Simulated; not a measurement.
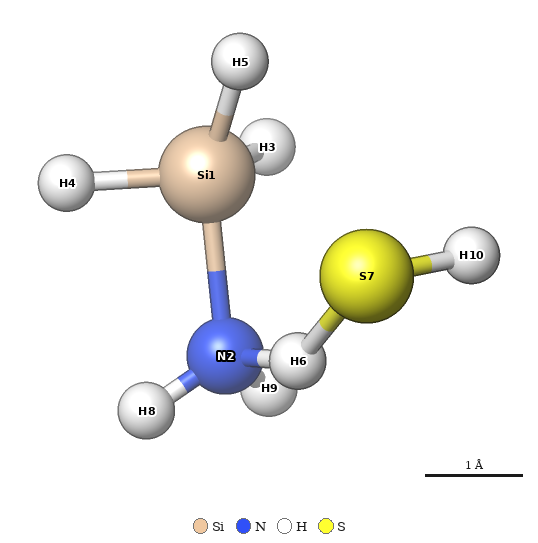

The structure as given in the input (ball-and-stick view, seen at a tilt; atoms are numbered from 1 in the order of the input). Bond lengths as drawn: H–N 1.01 to 1.22 Å, H–S 1.33 to 1.65 Å, H–Si 1.46 to 1.47 Å and N–Si 1.91 Å.

## Geometry relaxation of SiNH7S

SiNH7S, computed with RKS PBE0-D4/def2-SVP.

The input holds or restrains some coordinates. Figures and captions count atoms from 1; the log counts them from 0 in places.

Input file
```yaml
crystal:
  periodic: [false, false, false]
  atoms:
    - {symbol: Si, position_ang: [-0.944300, 0.479300, 0.004100]}
    - {symbol: N, position_ang: [0.101400, -1.106500, 0.155300]}
    - {symbol: H, position_ang: [-1.354800, 0.161700, -1.367300]}
    - {symbol: H, position_ang: [-1.780300, 0.131700, 1.155600]}
    - {symbol: H, position_ang: [-0.942600, 1.945800, 0.025100]}
    - {symbol: H, position_ang: [1.122700, -0.444300, 0.275400]}
    - {symbol: S, position_ang: [1.732200, 1.090300, 0.361100]}
    - {symbol: H, position_ang: [-0.039600, -1.671800, 0.985600]}
    - {symbol: H, position_ang: [0.148600, -1.722400, -0.649700]}
    - {symbol: H, position_ang: [1.956700, 1.136100, -0.945200]}
basis:
  gaussian: {orbitals: def2-SVP}
hamiltonian: {xc: pbe0, dispersion: d4}
relax: {f_tol: 0.04, max_steps: 150, escape_saddle: false, constraints: [{distance: [0, 6]}, {distance: [1, 5]}, {distance: [0, 1]}, {distance: [5, 6]}]}
```

Hardware: 4 threads of Arm Neoverse V1, 23 GiB of memory available, shared host.

Run as:
```bash
dft run in.yaml --threads 4 --pin off --events-out ev --progress --plain --max-ram 9574MiB
```

Log
```
Functional definition: PBE0
  name "PBE0"
  cite "Adamo & Barone, J. Chem. Phys. 110, 6158 (1999) doi:10.1063/1.478522"
  cite "Perdew, Burke & Ernzerhof, Phys. Rev. Lett. 77, 3865 (1996) doi:10.1103/PhysRevLett.77.3865"
  parent pbe
  parameter a = 0.25
  parameter kappa = 0.804
  parameter beta = 0.06672455060314922
  exchange = (1 - a)*pbe_x(kappa = kappa, mu = beta*pi^2/3) + a*exact_x
  correlation = pbe_c(beta = beta)
887 factors; integrals over basis functions are off by at most 6.5e-4 eV
mean field evaluation 1: about -20296.4717 eV, gradient 4.2e1 eV
mean field evaluation 2: about -20293.8692 eV, gradient 5.4e1 eV
mean field evaluation 4: about -20299.9720 eV, gradient 1.9e0 eV
mean field evaluation 8: about -20299.9925 eV, gradient 5.7e-2 eV
mean field evaluation 16: about -20299.9925 eV, gradient 2.1e-5 eV
mean field -20299.99252709 eV, -746.0109655413 hartree, gradient 2.1e-5 eV, S^2 0.000000; 0 other end points of the search recorded, 0 dependent functions left out
the calculation of the forces begins
reference -20299.99255194 eV, -746.0109664547 hartree; 22, 22 occupied and 63, 63 virtual orbitals, 887 factors
relax step   1: F+E_penalty+E_count = -20300.15713453 eV  Δ(F+E_penalty+E_count) = +0.000e0 eV  max|allowed force component| = 7.846e-1 eV/Å  Δτ_max = 0.0000 Å  (25 SCF iters, accepted)
  distance Si 0 - S 6 held at 2.768469 Å   reaction = +3.2040e-1 eV/Å
  distance N 1 - H 5 held at 1.223105 Å   reaction = +3.6273e-1 eV/Å
  distance Si 0 - N 1 held at 1.905548 Å   reaction = -4.7486e-2 eV/Å
  distance H 5 - S 6 held at 1.653430 Å   reaction = -7.1903e-1 eV/Å
these checks for a lower state are left out or cut short: starts, cluster_reference, orbital_swaps, neighbouring_geometries, increment
887 factors; integrals over basis functions are off by at most 7.0e-4 eV
mean field -20300.07443423 eV, -746.0139755733 hartree, gradient 9.5e-6 eV, S^2 0.000000; 0 other end points of the search recorded, 0 dependent functions left out
the calculation of the forces begins
reference -20300.07445883 eV, -746.0139764772 hartree; 22, 22 occupied and 63, 63 virtual orbitals, 887 factors
relax step   2: F+E_penalty+E_count = -20300.23881196 eV  Δ(F+E_penalty+E_count) = -8.168e-2 eV  max|allowed force component| = 5.145e-1 eV/Å  Δτ_max = 0.1942 Å  (28 SCF iters, accepted)
  distance Si 0 - S 6 held at 2.768469 Å   reaction = -2.6131e-2 eV/Å
  distance N 1 - H 5 held at 1.223105 Å   reaction = +2.4208e-1 eV/Å
  distance Si 0 - N 1 held at 1.905548 Å   reaction = -2.7987e-1 eV/Å
  distance H 5 - S 6 held at 1.653430 Å   reaction = -6.8743e-1 eV/Å
these checks for a lower state are left out or cut short: starts, cluster_reference, orbital_swaps, neighbouring_geometries, increment
887 factors; integrals over basis functions are off by at most 7.2e-4 eV
mean field -20300.09017023 eV, -746.0145538606 hartree, gradient 2.5e-5 eV, S^2 0.000000; 0 other end points of the search recorded, 0 dependent functions left out
the calculation of the forces begins
reference -20300.09019500 eV, -746.0145547711 hartree; 22, 22 occupied and 63, 63 virtual orbitals, 887 factors
relax step   3: F+E_penalty+E_count = -20300.25383943 eV  Δ(F+E_penalty+E_count) = -1.503e-2 eV  max|allowed force component| = 5.190e-1 eV/Å  Δτ_max = 0.1640 Å  (26 SCF iters, accepted)
  distance Si 0 - S 6 held at 2.768469 Å   reaction = -1.8905e-1 eV/Å
  distance N 1 - H 5 held at 1.223105 Å   reaction = +1.4018e-1 eV/Å
  distance Si 0 - N 1 held at 1.905548 Å   reaction = -2.7094e-1 eV/Å
  distance H 5 - S 6 held at 1.653430 Å   reaction = -6.6117e-1 eV/Å
these checks for a lower state are left out or cut short: starts, cluster_reference, orbital_swaps, neighbouring_geometries, increment
887 factors; integrals over basis functions are off by at most 7.2e-4 eV
mean field evaluation 32: about -20300.0919 eV, gradient 3.6e-3 eV
mean field -20300.09976797 eV, -746.0149065711 hartree, gradient 5.8e-5 eV, S^2 0.000000; 0 other end points of the search recorded, 0 dependent functions left out
the calculation of the forces begins
reference -20300.09979276 eV, -746.0149074821 hartree; 22, 22 occupied and 63, 63 virtual orbitals, 887 factors
relax step   4: F+E_penalty+E_count = -20300.26355118 eV  Δ(F+E_penalty+E_count) = -9.712e-3 eV  max|allowed force component| = 7.878e-2 eV/Å  Δτ_max = 0.0278 Å  (25 SCF iters, accepted)
  distance Si 0 - S 6 held at 2.768469 Å   reaction = -1.6044e-1 eV/Å
  distance N 1 - H 5 held at 1.223105 Å   reaction = +1.4600e-1 eV/Å
  distance Si 0 - N 1 held at 1.905548 Å   reaction = -2.5022e-1 eV/Å
  distance H 5 - S 6 held at 1.653430 Å   reaction = -6.5693e-1 eV/Å
these checks for a lower state are left out or cut short: starts, cluster_reference, orbital_swaps, neighbouring_geometries, increment
887 factors; integrals over basis functions are off by at most 7.1e-4 eV
mean field -20300.10055276 eV, -746.0149354117 hartree, gradient 5.6e-5 eV, S^2 0.000000; 0 other end points of the search recorded, 0 dependent functions left out
the calculation of the forces begins
reference -20300.10057756 eV, -746.0149363229 hartree; 22, 22 occupied and 63, 63 virtual orbitals, 887 factors
relax step   5: F+E_penalty+E_count = -20300.26430091 eV  Δ(F+E_penalty+E_count) = -7.497e-4 eV  max|allowed force component| = 4.871e-2 eV/Å  Δτ_max = 0.0212 Å  (25 SCF iters, accepted)
  distance Si 0 - S 6 held at 2.768469 Å   reaction = -1.5454e-1 eV/Å
  distance N 1 - H 5 held at 1.223105 Å   reaction = +1.3383e-1 eV/Å
  distance Si 0 - N 1 held at 1.905548 Å   reaction = -2.2721e-1 eV/Å
  distance H 5 - S 6 held at 1.653430 Å   reaction = -6.7416e-1 eV/Å
these checks for a lower state are left out or cut short: starts, cluster_reference, orbital_swaps, neighbouring_geometries, increment
887 factors; integrals over basis functions are off by at most 7.1e-4 eV
mean field -20300.10142390 eV, -746.0149674254 hartree, gradient 5.6e-5 eV, S^2 0.000000; 0 other end points of the search recorded, 0 dependent functions left out
the calculation of the forces begins
reference -20300.10144869 eV, -746.0149683364 hartree; 22, 22 occupied and 63, 63 virtual orbitals, 887 factors
relax step   6: F+E_penalty+E_count = -20300.26517022 eV  Δ(F+E_penalty+E_count) = -8.693e-4 eV  max|allowed force component| = 1.888e-2 eV/Å  Δτ_max = 0.0148 Å  (25 SCF iters, accepted)
```

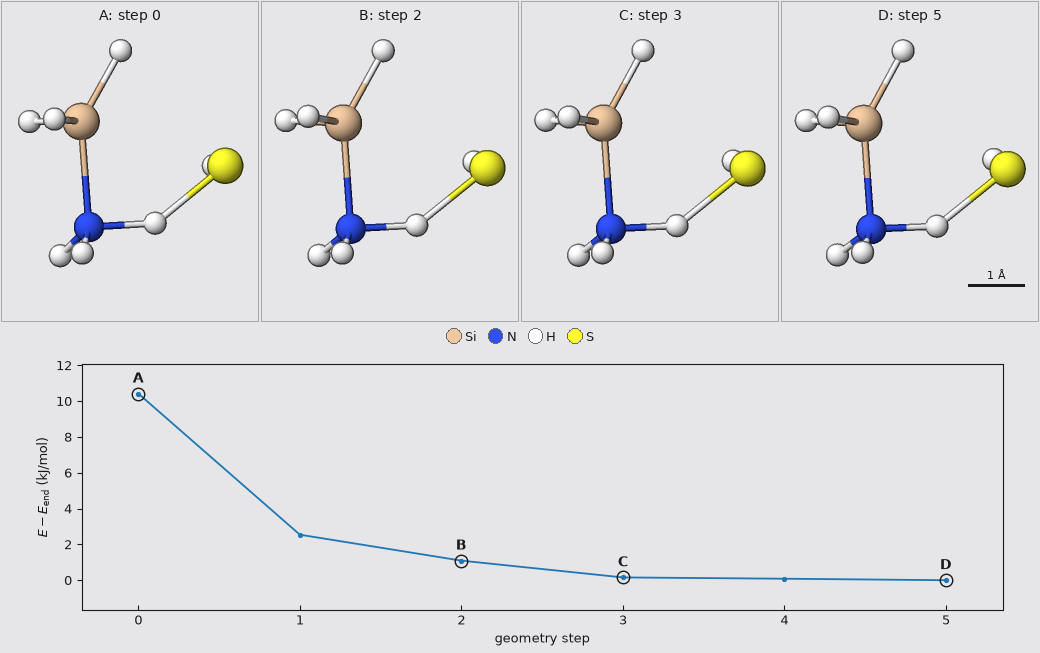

Frames of the restrained relaxation (ball-and-stick view, seen at a tilt) above the curves, on which the letters mark them (the first geometry is step 0 here and step 1 in the log).

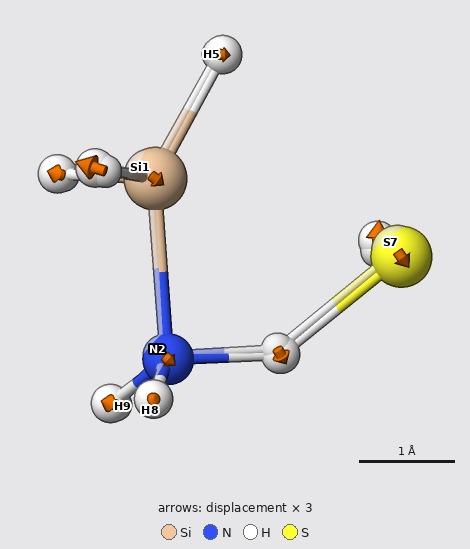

Start (faint) and end (solid) with the displacements as orange arrows, magnified 3 times (ball-and-stick view, seen at a tilt). The two geometries are laid on each other by the best rigid fit. H4 moves most after the best rigid fit: 0.12 Å. By element the largest moves are H 0.12 Å, S 0.07 Å, Si 0.06 Å, N 0.05 Å. Among the contacts that change: Si1–H4 1.465 → 1.502 Å, Si1–H3 1.466 → 1.502 Å, Si1–H5 1.467 → 1.492 Å, S7–H10 1.326 → 1.351 Å. Among the angles that change: H3–Si1–H4 121.6° → 111.2°, Si1–N2–H9 117.9° → 113.9°, H6–N2–H9 111.6° → 115.3°. The energy falls by 10.4 kJ/mol in 5 geometry steps. Largest force component: 0.78 eV/Å at the start, 0.019 eV/Å at the end. (Atoms are counted from 1 in the order of the input.)

```
  distance Si 0 - S 6 held at 2.768469 Å   reaction = -1.6017e-1 eV/Å
  distance N 1 - H 5 held at 1.223105 Å   reaction = +1.0470e-1 eV/Å
  distance Si 0 - N 1 held at 1.905548 Å   reaction = -2.1773e-1 eV/Å
  distance H 5 - S 6 held at 1.653430 Å   reaction = -6.7512e-1 eV/Å
887 factors; integrals over basis functions are off by at most 7.1e-4 eV
mean field -20300.10142390 eV, -746.0149674254 hartree, gradient 5.6e-5 eV, S^2 0.000000; 1 other end points of the search recorded, 0 dependent functions left out
the calculation of the forces begins
reference -20300.10144869 eV, -746.0149683364 hartree; 22, 22 occupied and 63, 63 virtual orbitals, 887 factors
Total energy: -20300.26519501 eV, -746.0209859026 hartree
Atom 0 at    -0.883847     0.472488     0.007874 Å, force    -0.279129     0.145910    -0.030461 eV/Å
Atom 1 at     0.149983    -1.119436     0.175448 Å, force     0.209697    -0.124943     0.015413 eV/Å
Atom 2 at    -1.418913     0.143928    -1.356262 Å, force     0.015847     0.003896     0.004542 eV/Å
Atom 3 at    -1.873175     0.114324     1.079930 Å, force    -0.002584     0.000137    -0.010677 eV/Å
Atom 4 at    -0.902754     1.964672     0.030833 Å, force     0.003177    -0.001209     0.004448 eV/Å
Atom 5 at     1.184402    -0.472413     0.261041 Å, force    -0.336371    -0.677248    -0.069491 eV/Å
Atom 6 at     1.796585     1.059208     0.375925 Å, force     0.396278     0.664645     0.087085 eV/Å
Atom 7 at    -0.051845    -1.660977     1.017991 Å, force     0.004051     0.000181     0.005852 eV/Å
Atom 8 at     0.087959    -1.739649    -0.634040 Å, force    -0.010706    -0.007678     0.009357 eV/Å
Atom 9 at     1.911605     1.237755    -0.958741 Å, force    -0.000260    -0.003691    -0.016067 eV/Å
Dipole moment:    -0.276333    -0.793268    -0.180020 e Å
```

Trajectory as extended XYZ (Å, eV, eV/Å), 6 frames, from step=1 to step=6
```
10
Properties=species:S:1:pos:R:3:forces:R:3 step=1 energy=-20300.15714
Si   -0.9443    0.4793    0.0041    0.8416   0.0361   0.0099
N     0.1014   -1.1065    0.1553    0.7166  -0.0188   0.1246
H    -1.3548    0.1617   -1.3673   -0.5078  -0.1384  -0.4999
H    -1.7803    0.1317    1.1556   -0.6532  -0.1634   0.3382
H    -0.9426    1.9458    0.0251   -0.1117   0.5051   0.0090
H     1.1227   -0.4443    0.2754   -0.4165  -0.6669  -0.0333
S     1.7322    1.0903    0.3611    0.3770   0.6446   0.7805
H    -0.0396   -1.6718    0.9856   -0.1722  -0.1448   0.2659
H     0.1486   -1.7224   -0.6497   -0.1449  -0.1129  -0.2781
H     1.9567    1.1361   -0.9452    0.0710   0.0593  -0.7168
10
Properties=species:S:1:pos:R:3:forces:R:3 step=2 energy=-20300.23881
Si   -0.8671    0.4838   -0.0074   -0.2793   0.0642   0.2121
N     0.1429   -1.1220    0.1722    0.4859  -0.1536   0.0456
H    -1.4093    0.1709   -1.3664   -0.0051  -0.0844  -0.0733
H    -1.8340    0.1485    1.0854   -0.0866  -0.0419   0.0122
H    -0.8999    1.9698    0.0121    0.1185   0.1549  -0.0303
H     1.1777   -0.4831    0.3033   -0.3943  -0.6958  -0.1451
S     1.8142    1.0398    0.3999    0.2344   0.7845  -0.4705
H    -0.0556   -1.6813    1.0038   -0.1133   0.0500  -0.0005
H     0.1519   -1.7393   -0.6404   -0.0827  -0.0091  -0.0548
H     1.7791    1.2128   -0.9625    0.1224  -0.0688   0.5045
10
Properties=species:S:1:pos:R:3:forces:R:3 step=3 energy=-20300.25384
Si   -0.8972    0.4738    0.0218   -0.2744   0.1744  -0.2351
N     0.1427   -1.1162    0.1681    0.3026  -0.1492   0.1162
H    -1.4287    0.1389   -1.3434   -0.0237   0.0291   0.0220
H    -1.8891    0.1223    1.0948    0.0567  -0.0077  -0.0117
H    -0.8988    1.9689    0.0240   -0.0509  -0.0615   0.0442
H     1.1696   -0.4597    0.2693   -0.3261  -0.6767  -0.0270
S     1.7816    1.0721    0.3834    0.5169   0.6827  -0.4297
H    -0.0452   -1.6739    1.0038   -0.0103   0.0027  -0.0125
H     0.1226   -1.7311   -0.6480   -0.0954   0.0438   0.0147
H     1.9425    1.2048   -0.9738   -0.0952  -0.0375   0.5190
10
Properties=species:S:1:pos:R:3:forces:R:3 step=4 energy=-20300.26355
Si   -0.8900    0.4750    0.0089   -0.2715   0.1511  -0.0574
N     0.1459   -1.1161    0.1709    0.2960  -0.1427   0.0276
H    -1.4315    0.1444   -1.3523    0.0070   0.0001   0.0098
H    -1.8691    0.1194    1.0903   -0.0036   0.0023  -0.0086
H    -0.9044    1.9680    0.0245   -0.0111  -0.0155   0.0073
H     1.1767   -0.4653    0.2695   -0.3438  -0.6778  -0.0424
S     1.7887    1.0666    0.3818    0.4182   0.6593  -0.0125
H    -0.0477   -1.6682    1.0087   -0.0249   0.0118  -0.0048
H     0.1124   -1.7329   -0.6429   -0.0537   0.0068   0.0060
H     1.9191    1.2089   -0.9594   -0.0127   0.0045   0.0750
10
Properties=species:S:1:pos:R:3:forces:R:3 step=5 energy=-20300.26430
Si   -0.8876    0.4733    0.0081   -0.2562   0.1471  -0.0475
N     0.1466   -1.1186    0.1735    0.2625  -0.1192   0.0562
H    -1.4247    0.1443   -1.3549    0.0039  -0.0019   0.0065
H    -1.8689    0.1175    1.0873   -0.0120  -0.0004  -0.0088
H    -0.9035    1.9654    0.0266   -0.0047   0.0012   0.0072
H     1.1794   -0.4707    0.2709   -0.3425  -0.6755  -0.1021
S     1.7926    1.0612    0.3758    0.4094   0.6789   0.0569
H    -0.0527   -1.6663    1.0124   -0.0240  -0.0052   0.0094
H     0.1016   -1.7361   -0.6387   -0.0260  -0.0090  -0.0074
H     1.9172    1.2299   -0.9610   -0.0103  -0.0161   0.0297
10
Properties=species:S:1:pos:R:3:forces:R:3 step=6 energy=-20300.26517
Si   -0.8838    0.4725    0.0079   -0.2791   0.1459  -0.0305
N     0.1500   -1.1194    0.1754    0.2097  -0.1249   0.0154
H    -1.4189    0.1439   -1.3563    0.0158   0.0039   0.0045
H    -1.8732    0.1143    1.0799   -0.0026   0.0001  -0.0107
H    -0.9028    1.9647    0.0308    0.0032  -0.0012   0.0044
H     1.1844   -0.4724    0.2610   -0.3364  -0.6772  -0.0695
S     1.7966    1.0592    0.3759    0.3963   0.6646   0.0871
H    -0.0518   -1.6610    1.0180    0.0041   0.0002   0.0059
H     0.0880   -1.7396   -0.6340   -0.0107  -0.0077   0.0094
H     1.9116    1.2378   -0.9587   -0.0003  -0.0037  -0.0161
```

Summary

```csv
quantity,value
outcome,converged under the restraints of the input
total energy,−20300.2652 eV
mean-field energy,−20300.1014 eV
dispersion energy,−0.1637 eV
SCF solution under orbital rotations,stable
"largest force (length of the vector) at the end, held atoms and coordinates included",0.779 eV/Å
dipole moment,4.13 D
wall time,8 s (CPU time 27 s)
peak memory,0.14 GiB
```
